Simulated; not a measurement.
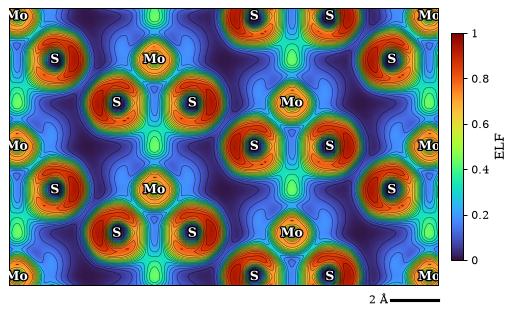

Figure 1: MoS$_{2}$. ELF on the (110) plane of the conventional cell.

Space group R3m; not relaxed (largest force 2.0 eV/Å); computed pressure about −20 GPa in this cell; computed without spin polarisation; PAW files of the earlier set (soft_1).

All numbers below come from DFT LDA+D3(BJ), scalar-relativistic, plane waves, PAW.

In a PAW calculation such maps are meaningful between the atoms, not at the nuclei.

Interpret the plot.

Answer. Atoms in the plane: Mo and S. Mo–S (2.49 Å): the ELF peaks at about 0.85 in the valence shell of S, 0.8 Å from its nucleus, and is about 0.45 at the midpoint. The features right at Mo lie inside the PAW spheres, where the map follows smoothed inner orbitals and isn't to be read closely.

Does the calculation give a band gap?

Answer. It is gapped, with a Kohn–Sham gap of 0.61 eV on the k-point mesh, an upper bound to the gap of this method.

Cost: the LDA+D3(BJ) single point behind this (3 atoms in its input) needed 87 s of wall time on one thread of Arm Neoverse N1, with a peak memory of 0.55 GiB. The host was shared with other jobs. The program was a development build.
